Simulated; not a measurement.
# Electron bands of CdSe

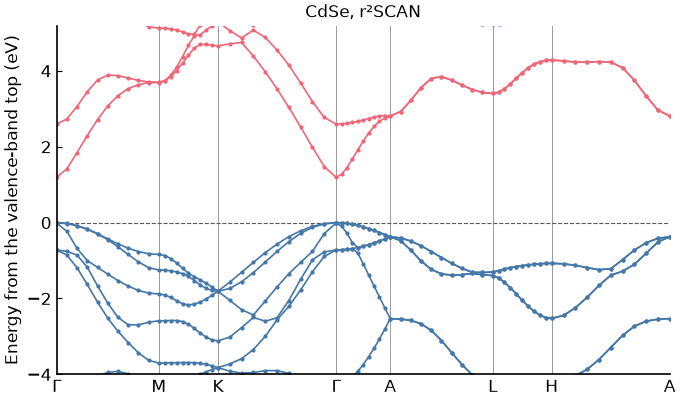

Cadmoselite (CdSe) in the hexagonal space group P6₃mc, a = 4.300 Å and c = 7.020 Å. The plot shows bands computed with r²SCAN (a plane-wave cutoff of 500 eV and 6 × 6 × 4 k-points). Dots are the computed points. Zero is the top of the valence band.

Both band edges lie at Γ on this path. The gap is 1.20 eV and direct on this path, to within 0.01 eV. Spin–orbit coupling isn't included.

| point | highest filled (eV) | lowest empty (eV) | difference (eV) |
| --- | --- | --- | --- |
| Γ | 0.00 | 1.20 | 1.20 |
| M | −0.84 | 3.69 | 4.53 |
| K | −1.81 | 4.66 | 6.47 |
| A | −0.37 | 2.81 | 3.18 |
| L | −1.30 | 3.40 | 4.71 |
| H | −1.07 | 4.29 | 5.36 |

Measured cost: 60 s on 2 threads of Arm Neoverse V2, shared host (SCF, bands and DOS, r2SCAN, CdSe, 4 atoms, k-mesh 6×6×4, cutoff 500 eV, dense mesh 12×12×6).
